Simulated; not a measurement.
# KNH₂: the ³⁹K central transition at 9.4 and 14.1 T

KNH₂ (space group P2₁/m, No. 11). The field gradients at the nuclei come from a PBEsol calculation by the program. ³⁹K has spin 3/2. Drawn is its central transition under fast spinning, to second order in the quadrupolar coupling, with 1.5 ppm of broadening; dotted lines mark the isotropic shift.

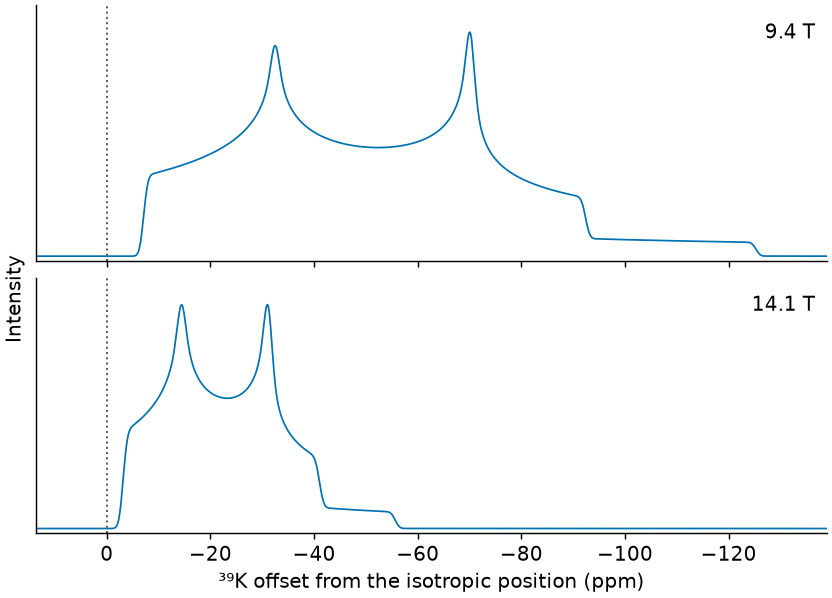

```
site               neighbours  atoms in the computed cell  C_Q (MHz)     η
   K  six N at 2.76 to 3.48 Å                           2       0.83  0.36
```

The steps and horns of the line aren't separate sites; they belong to crystallites turned differently against the field. The second-order effect pulls the line to the right of its isotropic position, the centre of gravity of K by 51.2 ppm at 9.4 T and by 22.7 ppm at 14.1 T. In ppm it falls with the square of the field, so the line also narrows by the same factor, 2.2.

Cost of the run (SCF and fields at the nuclei, PBEsol, KH2N, 8 atoms, k-mesh 6×7×5, cutoff 420 eV): 0.98 s of wall time on 4 threads of Intel Xeon 6975P-C (Granite Rapids), shared host.
